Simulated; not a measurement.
# Si3N4 (P6_3/m): the host for defect calculations, part 3 of 3

Before any defect goes in: Si3N4 (P6_3/m) at rest, and how it screens a charge.

Plane-wave PAW DFT, PBE; relaxation of the host's cell and atoms (the session's first sound run).

So far. Step 3 (Dielectric tensors of the host): The principal values of the electronic dielectric tensor are 4.31, 4.31 and 4.39. The principal values of the static dielectric tensor are 8.28, 8.32 and 8.32.

## 5. Defect free supercell relaxed from displaced atoms

This step: plane-wave PAW DFT, PBE; relaxation of the defect-free supercell from random displacements, a test of the host's stability.

The input, pristine.rattled/input.yaml:

```yaml
crystal:
  lattice:
    - [7.6639217114, 0.0, 0.0]
    - [-3.8319608557, 6.6371508947, 0.0]
    - [0.0, 0.0, 8.7788177005]
  atoms:
    - { symbol: Si, position: [0.2310829752, 0.8249730172, 0.25] }
    - { symbol: Si, position: [0.406109958, 0.2310829752, 0.0833333333] }
    - { symbol: Si, position: [0.8249730172, 0.593890042, 0.0833333333] }
    - { symbol: Si, position: [0.1750269828, 0.406109958, 0.25] }
    - { symbol: Si, position: [0.593890042, 0.7689170248, 0.25] }
    - { symbol: Si, position: [0.7689170248, 0.1750269828, 0.0833333333] }
    - { symbol: "N", position: [0.3333333333, 0.6666666667, 0.25] }
    - { symbol: "N", position: [0.6666666667, 0.3333333333, 0.0833333333] }
    - { symbol: "N", position: [0.9691646987, 0.6699923009, 0.25] }
    - { symbol: "N", position: [0.2991723978, 0.9691646987, 0.0833333333] }
    - { symbol: "N", position: [0.6699923009, 0.7008276022, 0.0833333333] }
    - { symbol: "N", position: [0.3300076991, 0.2991723978, 0.25] }
    - { symbol: "N", position: [0.0308353013, 0.3300076991, 0.0833333333] }
    - { symbol: "N", position: [0.7008276022, 0.0308353013, 0.25] }
    - { symbol: Si, position: [0.2310829752, 0.8249730172, 0.5833333333] }
    - { symbol: Si, position: [0.406109958, 0.2310829752, 0.4166666667] }
    - { symbol: Si, position: [0.8249730172, 0.593890042, 0.4166666667] }
    - { symbol: Si, position: [0.1750269828, 0.406109958, 0.5833333333] }
    - { symbol: Si, position: [0.593890042, 0.7689170248, 0.5833333333] }
    - { symbol: Si, position: [0.7689170248, 0.1750269828, 0.4166666667] }
    - { symbol: "N", position: [0.3333333333, 0.6666666667, 0.5833333333] }
    - { symbol: "N", position: [0.6666666667, 0.3333333333, 0.4166666667] }
    - { symbol: "N", position: [0.9691646987, 0.6699923009, 0.5833333333] }
    - { symbol: "N", position: [0.2991723978, 0.9691646987, 0.4166666667] }
    - { symbol: "N", position: [0.6699923009, 0.7008276022, 0.4166666667] }
    - { symbol: "N", position: [0.3300076991, 0.2991723978, 0.5833333333] }
    - { symbol: "N", position: [0.0308353013, 0.3300076991, 0.4166666667] }
    - { symbol: "N", position: [0.7008276022, 0.0308353013, 0.5833333333] }
    - { symbol: Si, position: [0.2310829752, 0.8249730172, 0.9166666667] }
    - { symbol: Si, position: [0.406109958, 0.2310829752, 0.75] }
    - { symbol: Si, position: [0.8249730172, 0.593890042, 0.75] }
    - { symbol: Si, position: [0.1750269828, 0.406109958, 0.9166666667] }
    - { symbol: Si, position: [0.593890042, 0.7689170248, 0.9166666667] }
    - { symbol: Si, position: [0.7689170248, 0.1750269828, 0.75] }
    - { symbol: "N", position: [0.3333333333, 0.6666666667, 0.9166666667] }
    - { symbol: "N", position: [0.6666666667, 0.3333333333, 0.75] }
    - { symbol: "N", position: [0.9691646987, 0.6699923009, 0.9166666667] }
    - { symbol: "N", position: [0.2991723978, 0.9691646987, 0.75] }
    - { symbol: "N", position: [0.6699923009, 0.7008276022, 0.75] }
    - { symbol: "N", position: [0.3300076991, 0.2991723978, 0.9166666667] }
    - { symbol: "N", position: [0.0308353013, 0.3300076991, 0.75] }
    - { symbol: "N", position: [0.7008276022, 0.0308353013, 0.9166666667] }
basis:
  ecutwfc: 420
  xc_grid: 2
hamiltonian:
  xc: pbe
kpoints:
  mp_grid: { grid: [1, 1, 1] }
scf:
  occupations: { method: fermi_dirac, width: 0.01 }
  max_iter: 100
  lower_state_search: "off"
output:
  forces: true
relax:
  f_tol: 0.015
  max_steps: 120
  random_displacement: { amplitude: 0.06, seed: 6198 }
checkpoint:
  write: "../pristine.rattled.run"
  compress: false
  write_wavefunctions: false
  write_every: 100000
```

Launch:

```sh
> dft run input.yaml --threads 4 --pin off --max-ram 9420MiB --backend cpu --events-out ev --progress --plain --runs-dir out
```

Numbers of over 12 decimals in the logs are rounded to 6 here.

The program printed:

```text
[...]
Crystal: 42 atoms, lattice volume = 446.549 Å³
Basis set: ecut = 420 eV, 8723 PW (Γ), exchange–correlation on 108×108×120 points (8 copies of the dense FFT grid, shifted against one another)
Bands: 138, of which v1, the nominal top of the filled ones, is band 96 counted from 1 (95 counted from 0)
Symmetry: 1 space group operations
k-points: 1
[...]
SCF iter   1: F=—  HF=-20701.672983 eV  |F-HF|=—  |Δ(HF+E_count)|=         —  Δρ=4.01e-3  dr2=4.98e-2  ethr=1.77e-3  ⟨swp⟩=7.0  Hψ=697  notcnv=0  defer=10
[...]
SCF iter   6: F=-20701.671698 eV  HF=-20701.671694 eV  |F-HF|=3.08e-6  |Δ(HF+E_count)|=   6.77e-6  Δρ=1.84e-5  dr2=2.69e-6  ethr=2.93e-9  ⟨swp⟩=3.0  Hψ=481  notcnv=0
SCF 1 converged in 6 iterations: F = -20701.671698 eV  dr2 = 2.69e-6
[...]
relax step   1: F+E_penalty+E_count = -20701.67169752 eV  Δ(F+E_penalty+E_count) = +0.000e0 eV  max|allowed force component| = 4.171e0 eV/Å  Δτ_max = 0.0000 Å  (6 SCF iters, dr2 threshold 5.63e-6 eV, accepted)
[...]
relax step   2: F+E_penalty+E_count = -20703.10564149 eV  Δ(F+E_penalty+E_count) = -1.434e0 eV  max|allowed force component| = 2.421e0 eV/Å  Δτ_max = 0.0430 Å  (5 SCF iters, dr2 threshold 1.00e-4 eV, accepted)
relax step   3: F+E_penalty+E_count = -20703.88312626 eV  Δ(F+E_penalty+E_count) = -7.775e-1 eV  max|allowed force component| = 3.839e-2 eV/Å  Δτ_max = 0.0578 Å  (5 SCF iters, dr2 threshold 1.00e-4 eV, accepted)
relax step   4: F+E_penalty+E_count = -20703.88313887 eV  Δ(F+E_penalty+E_count) = -1.261e-5 eV  max|allowed force component| = 3.774e-2 eV/Å  Δτ_max = 0.0000 Å  (4 SCF iters, accepted)
SCF iter   1: F=—  HF=-20703.885092 eV  |F-HF|=—  |Δ(HF+E_count)|=         —  Δρ=6.18e-4  dr2=1.41e-3  ethr=1.57e-5  ⟨swp⟩=3.0  Hψ=253  notcnv=0  defer=38
[...]
SCF iter   6: F=-20703.883982 eV  HF=-20703.883982 eV  |F-HF|=5.81e-9  |Δ(HF+E_count)|=   8.32e-8  Δρ=2.45e-6  dr2=2.75e-8  ethr=5.21e-11  ⟨swp⟩=4.0  Hψ=412  notcnv=0
SCF 5 converged in 6 iterations: F = -20703.883982 eV  dr2 = 2.75e-8
relax step   5: F+E_penalty+E_count = -20703.88398168 eV  Δ(F+E_penalty+E_count) = -8.428e-4 eV  max|allowed force component| = 1.305e-3 eV/Å  Δτ_max = 0.0068 Å  (6 SCF iters, accepted)
SCF converged after 6 iterations
Free energy (F): -20703.883982 eV
[...]
Internal energy: -20703.883982 eV  (E = F + TS)
E sigma→0 (E₀):  -20703.883982 eV
Fermi energy:    10.097650 eV
[...]
--- Forces (eV/Å), atoms counted from 1 ---
  atom   1  Si     0.00069529    -0.00045208    -0.00004725
  atom   2  Si     0.00024901     0.00038199    -0.00005880
  atom   3  Si    -0.00007565    -0.00009960    -0.00011459
  atom   4  Si    -0.00037490     0.00029611     0.00039773
  atom   5  Si    -0.00069296    -0.00000555    -0.00003139
  atom   6  Si    -0.00020900     0.00018226     0.00013795
  atom   7  N      0.00014440    -0.00000369     0.00011208
  atom   8  N      0.00013662    -0.00032557     0.00010091
  atom   9  N     -0.00043445     0.00125380     0.00017923
  atom  10  N     -0.00001135     0.00031724     0.00002734
  atom  11  N     -0.00014643     0.00011629     0.00019872
  atom  12  N     -0.00014470    -0.00081388    -0.00021182
  atom  13  N      0.00018363    -0.00003515    -0.00011801
  atom  14  N      0.00088565    -0.00051513     0.00006635
  atom  15  Si     0.00006222    -0.00010025     0.00003133
  atom  16  Si    -0.00002257     0.00071751     0.00006545
  atom  17  Si     0.00023481    -0.00071416    -0.00011312
  atom  18  Si    -0.00026550     0.00034178    -0.00000007
  atom  19  Si     0.00005633    -0.00008694     0.00023931
  atom  20  Si    -0.00004030    -0.00000015     0.00036878
  atom  21  N     -0.00002258    -0.00024903    -0.00020518
  atom  22  N      0.00000091     0.00003754     0.00043860
  atom  23  N     -0.00050827     0.00096050     0.00004721
  atom  24  N     -0.00020321    -0.00017792     0.00000660
  atom  25  N     -0.00049612     0.00019212     0.00012211
  atom  26  N      0.00009555    -0.00047830    -0.00023536
  atom  27  N      0.00055749    -0.00049812    -0.00024889
  atom  28  N      0.00083746    -0.00006702    -0.00032064
  atom  29  Si    -0.00005486    -0.00065381    -0.00006032
  atom  30  Si     0.00012695     0.00021490     0.00013837
  atom  31  Si     0.00028270    -0.00046922    -0.00000947
  atom  32  Si     0.00033596     0.00013017     0.00000879
  atom  33  Si    -0.00045385     0.00025215     0.00008069
  atom  34  Si    -0.00008989    -0.00006141     0.00012248
  atom  35  N     -0.00024011    -0.00022962    -0.00060094
  atom  36  N     -0.00019755     0.00014818     0.00000958
  atom  37  N     -0.00065237     0.00130490     0.00002286
  atom  38  N     -0.00002787     0.00062616     0.00006859
  atom  39  N     -0.00042654     0.00035542    -0.00033701
  atom  40  N     -0.00032056    -0.00088374     0.00000187
  atom  41  N      0.00024647    -0.00064762     0.00000703
  atom  42  N      0.00098957    -0.00027243    -0.00029280
  max |Σ_I F_I| component: 1.14e-5 eV/Å
--- Relaxed structure (5 steps of the walk, 5 accepted, 0 SCFs on fresh bases) ---
  F+E_penalty+E_count = -20703.88398168 eV   max|allowed force component| = 1.305e-3 eV/Å
  atoms:
    - { symbol: Si, position: [0.227248, 0.822288, 0.250287] }
    - { symbol: Si, position: [0.404381, 0.227732, 0.083620] }
    - { symbol: Si, position: [0.821815, 0.593976, 0.083619] }
    - { symbol: Si, position: [0.176086, 0.404874, 0.250286] }
    - { symbol: Si, position: [0.593520, 0.771131, 0.250286] }
    - { symbol: Si, position: [0.770639, 0.176567, 0.083619] }
    - { symbol: N, position: [0.332290, 0.666100, 0.250286] }
    - { symbol: N, position: [0.665605, 0.332758, 0.083617] }
    - { symbol: N, position: [0.965444, 0.669235, 0.250286] }
    - { symbol: N, position: [0.295578, 0.965921, 0.083621] }
    - { symbol: N, position: [0.668820, 0.702794, 0.083619] }
    - { symbol: N, position: [0.329113, 0.296095, 0.250289] }
    - { symbol: N, position: [0.032449, 0.329580, 0.083621] }
    - { symbol: N, position: [0.702281, 0.032938, 0.250286] }
    - { symbol: Si, position: [0.227251, 0.822285, 0.583621] }
    - { symbol: Si, position: [0.404382, 0.227727, 0.416954] }
    - { symbol: Si, position: [0.821814, 0.593982, 0.416953] }
    - { symbol: Si, position: [0.176085, 0.404873, 0.583621] }
    - { symbol: Si, position: [0.593518, 0.771132, 0.583620] }
    - { symbol: Si, position: [0.770640, 0.176571, 0.416951] }
    - { symbol: N, position: [0.332292, 0.666099, 0.583624] }
    - { symbol: N, position: [0.665605, 0.332759, 0.416948] }
    - { symbol: N, position: [0.965446, 0.669240, 0.583619] }
    - { symbol: N, position: [0.295587, 0.965920, 0.416954] }
    - { symbol: N, position: [0.668817, 0.702795, 0.416953] }
    - { symbol: N, position: [0.329103, 0.296084, 0.583621] }
    - { symbol: N, position: [0.032450, 0.329594, 0.416954] }
    - { symbol: N, position: [0.702283, 0.032938, 0.583620] }
    - { symbol: Si, position: [0.227254, 0.822289, 0.916955] }
    - { symbol: Si, position: [0.404382, 0.227729, 0.750287] }
    - { symbol: Si, position: [0.821814, 0.593979, 0.750287] }
    - { symbol: Si, position: [0.176084, 0.404876, 0.916955] }
    - { symbol: Si, position: [0.593520, 0.771129, 0.916954] }
    - { symbol: Si, position: [0.770641, 0.176570, 0.750286] }
    - { symbol: N, position: [0.332294, 0.666101, 0.916964] }
    - { symbol: N, position: [0.665606, 0.332757, 0.750284] }
    - { symbol: N, position: [0.965448, 0.669230, 0.916953] }
    - { symbol: N, position: [0.295582, 0.965917, 0.750288] }
    - { symbol: N, position: [0.668815, 0.702791, 0.750288] }
    - { symbol: N, position: [0.329115, 0.296099, 0.916953] }
    - { symbol: N, position: [0.032451, 0.329595, 0.750288] }
    - { symbol: N, position: [0.702279, 0.032936, 0.916953] }
```

The job ended after 6.2 s (4 threads of Arm Neoverse V1, shared host; peak memory 0.51 GiB; 22 s of CPU time).

Step by step:

```csv
step,energy less that of the first step (eV),largest force component (eV/Å)
1,0.0000,4.1713
2,-1.4339,2.4214
3,-2.2114,0.0384
4,-2.2114,0.0377
5,-2.2123,0.0013
```

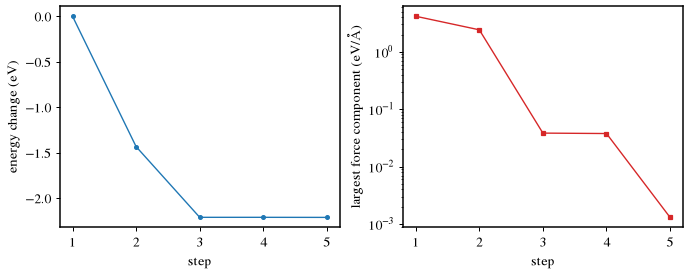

Energy and largest force along the relaxation.

The atoms that moved most (Å, from the sites as typed, ahead of the random displacement, the mean shift of all atoms taken out):

```csv
atom,dx,dy,dz,length
N38,-0.009,-0.018,0.000,0.020
N10,-0.009,-0.018,0.000,0.020
N24,-0.009,-0.018,0.000,0.020
N25,-0.011,0.017,0.000,0.020
N11,-0.011,0.017,0.000,0.020
N39,-0.011,0.017,0.000,0.020
N13,0.020,0.001,0.000,0.020
N28,0.009,0.018,0.000,0.020
```

The relaxation ends 53 meV an atom lower than the displaced start, with a largest force component of 0.0013 eV/Å.

## 6. Host on a dense mesh

This step: plane-wave PAW DFT, PBE; single point of the defect-free host, a test of the k-point sampling.

System of this step: Si3N4 (P6_3/m). It takes space group P6_3/m (No. 176, hexagonal). Conventional cell: a = 7.664 Å, b = 7.664 Å, c = 2.926 Å, α = 90.00°, β = 90.00°, γ = 120.00°. Nearest to Si lie 4 N at 1.74 to 1.75 Å. Nearest to N lie 3 Si at 1.74 Å. Nearest to N lie 3 Si at 1.75 Å. Farther neighbours and most contacts between anions are not listed.

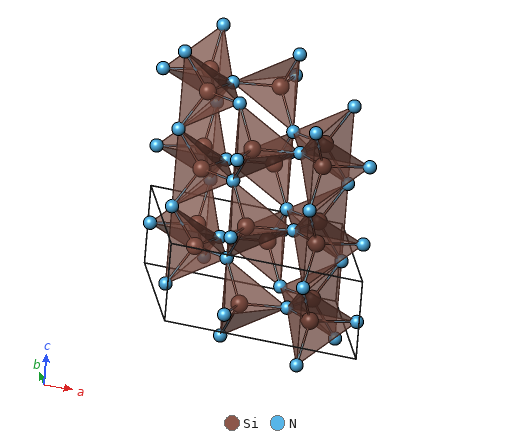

The cell of this step (silicon brown, nitrogen blue). 1×1×3 cells are drawn. Some periodic images of atoms are drawn too.

The input, dense/input.yaml:

```yaml
crystal:
  lattice:
    - [7.6639217114, 0.0, 0.0]
    - [-3.8319608557, 6.6371508947, 0.0]
    - [0.0, 0.0, 2.9262725668]
  atoms:
    - { symbol: Si, position: [0.2310829752, 0.8249730172, 0.75] }
    - { symbol: Si, position: [0.406109958, 0.2310829752, 0.25] }
    - { symbol: Si, position: [0.8249730172, 0.593890042, 0.25] }
    - { symbol: Si, position: [0.1750269828, 0.406109958, 0.75] }
    - { symbol: Si, position: [0.593890042, 0.7689170248, 0.75] }
    - { symbol: Si, position: [0.7689170248, 0.1750269828, 0.25] }
    - { symbol: "N", position: [0.3333333333, 0.6666666667, 0.75] }
    - { symbol: "N", position: [0.6666666667, 0.3333333333, 0.25] }
    - { symbol: "N", position: [0.9691646987, 0.6699923009, 0.75] }
    - { symbol: "N", position: [0.2991723978, 0.9691646987, 0.25] }
    - { symbol: "N", position: [0.6699923009, 0.7008276022, 0.25] }
    - { symbol: "N", position: [0.3300076991, 0.2991723978, 0.75] }
    - { symbol: "N", position: [0.0308353013, 0.3300076991, 0.25] }
    - { symbol: "N", position: [0.7008276022, 0.0308353013, 0.75] }
basis:
  ecutwfc: 420
  xc_grid: 2
hamiltonian:
  xc: pbe
kpoints:
  mp_grid: { grid: [4, 4, 9] }
scf:
  occupations: { method: fermi_dirac, width: 0.01 }
  max_iter: 100
  lower_state_search: "off"
checkpoint:
  write: "../dense.run"
  compress: false
  write_wavefunctions: false
  write_every: 100000
```

The program printed:

```text
[...]
Crystal: 14 atoms, lattice volume = 148.850 Å³
Basis set: ecut = 420 eV, 2907 PW (Γ), exchange–correlation on 108×108×40 points (8 copies of the dense FFT grid, shifted against one another)
Bands: 46, of which v1, the nominal top of the filled ones, is band 32 counted from 1 (31 counted from 0)
Symmetry: 12 space group operations
[...]
k-points: 20 of 144
[...]
SCF iter   1: F=—  HF=-6901.806721 eV  |F-HF|=—  |Δ(HF+E_count)|=         —  Δρ=1.51e-3  dr2=1.07e-3  ethr=1.77e-3  ⟨swp⟩=7.3  Hψ=4689  notcnv=0  defer=18
[...]
SCF iter   7: F=-6901.809923 eV  HF=-6901.809923 eV  |F-HF|=2.61e-8  |Δ(HF+E_count)|=   2.09e-7  Δρ=3.81e-6  dr2=3.34e-8  ethr=1.56e-10  ⟨swp⟩=3.0  Hψ=1882  notcnv=0
SCF 1 converged in 7 iterations: F = -6901.809923 eV  dr2 = 3.34e-8
[...]
SCF converged after 7 iterations
Free energy (F): -6901.809923 eV
[...]
Internal energy: -6901.809923 eV  (E = F + TS)
E sigma→0 (E₀):  -6901.809923 eV
Fermi energy:    10.149040 eV
[...]
```

It took 2.3 s on 4 threads; peak memory 0.52 GiB; 8.6 s of CPU time.

## 7. Defect free supercell at the zone centre

System of this step: Si3N4 (P6_3/m). The cell holds 42 atoms: 18 Si and 24 N. Cell: a = 7.664 Å, b = 7.664 Å, c = 8.779 Å, α = 90.0°, β = 90.0°, γ = 120.0°.

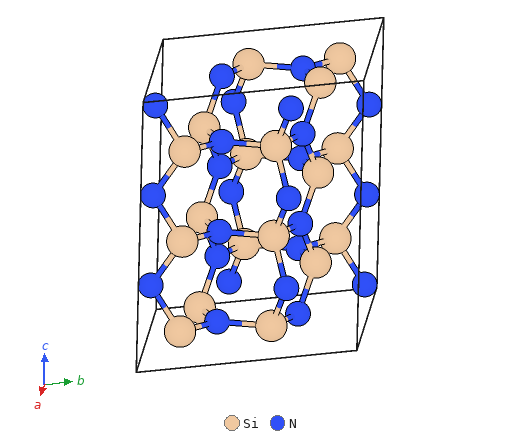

The cell of this step (silicon light orange, nitrogen blue).

pristine.sampling_gamma/input.yaml, as its differences from pristine.rattled/input.yaml of step 5:

```diff
@@ -59,10 +59,4 @@
   lower_state_search: "off"
-output:
-  forces: true
-relax:
-  f_tol: 0.015
-  max_steps: 120
-  random_displacement: { amplitude: 0.06, seed: 6198 }
 checkpoint:
-  write: "../pristine.rattled.run"
+  write: "../pristine.sampling_gamma.run"
   compress: false
```

The program printed:

```text
[...]
Crystal: 42 atoms, lattice volume = 446.549 Å³
Basis set: ecut = 420 eV, 8723 PW (Γ), exchange–correlation on 108×108×120 points (8 copies of the dense FFT grid, shifted against one another)
Bands: 138, of which v1, the nominal top of the filled ones, is band 96 counted from 1 (95 counted from 0)
Symmetry: 36 space group operations
[...]
k-points: 1
[...]
SCF iter   1: F=—  HF=-20703.858700 eV  |F-HF|=—  |Δ(HF+E_count)|=         —  Δρ=3.75e-3  dr2=4.19e-2  ethr=1.77e-3  ⟨swp⟩=6.0  Hψ=663  notcnv=0  defer=15
[...]
SCF iter   7: F=-20703.857958 eV  HF=-20703.857958 eV  |F-HF|=1.54e-7  |Δ(HF+E_count)|=   1.33e-6  Δρ=4.23e-6  dr2=8.78e-8  ethr=5.21e-11  ⟨swp⟩=2.0  Hψ=402  notcnv=0
SCF 1 converged in 7 iterations: F = -20703.857958 eV  dr2 = 8.78e-8
[...]
SCF converged after 7 iterations
Free energy (F): -20703.857958 eV
[...]
Internal energy: -20703.857958 eV  (E = F + TS)
E sigma→0 (E₀):  -20703.857958 eV
Fermi energy:    10.084337 eV
[...]
```

Elapsed: 1.3 s, on 4 threads; peak memory 0.5 GiB.

## 8. Defect free supercell at the quarter point

The supercell is run at one point off the zone centre, to see how far that sampling misses the dense mesh.

pristine.sampling_quarter/input.yaml, as its differences from pristine.sampling_gamma/input.yaml of step 7:

```diff
@@ -54,3 +54,3 @@
 kpoints:
-  mp_grid: { grid: [1, 1, 1] }
+  mp_grid: { grid: [1, 1, 1], shift: [0.25, 0.25, 0.25] }
 scf:
@@ -60,3 +60,3 @@
 checkpoint:
-  write: "../pristine.sampling_gamma.run"
+  write: "../pristine.sampling_quarter.run"
   compress: false
```

The program printed:

```text
[...]
Crystal: 42 atoms, lattice volume = 446.549 Å³
Basis set: ecut = 420 eV, 8723 PW (Γ), exchange–correlation on 108×108×120 points (8 copies of the dense FFT grid, shifted against one another)
Bands: 138, of which v1, the nominal top of the filled ones, is band 96 counted from 1 (95 counted from 0)
Symmetry: 6 space group operations
k-points: 1
[...]
SCF iter   1: F=—  HF=-20705.632296 eV  |F-HF|=—  |Δ(HF+E_count)|=         —  Δρ=2.10e-3  dr2=9.09e-3  ethr=1.77e-3  ⟨swp⟩=6.0  Hψ=645  notcnv=0  defer=18
[...]
SCF iter   7: F=-20705.641429 eV  HF=-20705.641429 eV  |F-HF|=7.00e-8  |Δ(HF+E_count)|=   5.60e-8  Δρ=3.25e-6  dr2=4.73e-8  ethr=5.21e-11  ⟨swp⟩=1.0  Hψ=313  notcnv=0
SCF 1 converged in 7 iterations: F = -20705.641429 eV  dr2 = 4.73e-8
[...]
SCF converged after 7 iterations
Free energy (F): -20705.641429 eV
[...]
Internal energy: -20705.641429 eV  (E = F + TS)
E sigma→0 (E₀):  -20705.641429 eV
Fermi energy:    10.212931 eV
[...]
```

Elapsed: 1.9 s, on 4 threads; peak memory 0.69 GiB; 6.8 s of CPU time.

## 9. Outcome

```json
{
 "primitive cell vectors, lengths": "7.664, 7.664, 2.926 Å",
 "electronic dielectric constant": "principal values (4.31, 4.31, 4.39)",
 "static dielectric constant": "principal values (8.28, 8.32, 8.32)",
 "gap on the k-mesh of the response run (PBEsol)": "4.14 eV",
 "supercell relaxed in its symmetry less the displaced and relaxed one": "0.000 eV",
 "energy an atom at the zone centre alone less that on the dense mesh": "0.037 eV",
 "energy an atom at one point at (¼, ¼, ¼) less that on the dense mesh": "-0.005 eV"
}
```

In words: Step 4: From the first step to the last the energy fell by 0.026 eV, and the largest move was 0.020 Å (N9 and 17 other atoms alike). Step 5: The energy fell by 2.212 eV from the randomly displaced start; against the sites as typed, N38 ends farthest off, by 0.02 Å, once the mean shift is taken out. The displaced cell ends within 0.01 eV of the symmetric one relaxed in its symmetry, so no lower structure shows in this supercell. The k-mesh can miss the band edges, so this gap is an upper bound at this level. All at zero temperature.

[Logs are printed without paths, hosts, clocks, repeated set-up lines and the standing remarks that a program may print on its own settings, such as how far it seeks lower states.]

[Hosts, paths, dates, database ids (printed as entryN), source tags and the programs' standing remarks are cut or masked in the printed files.]

[Runs of the host that timed out are not shown.]

[For some hosts the program warned that the k-mesh of the response run may be too coarse for force constants and the static dielectric constant; such warnings are not always shown.]
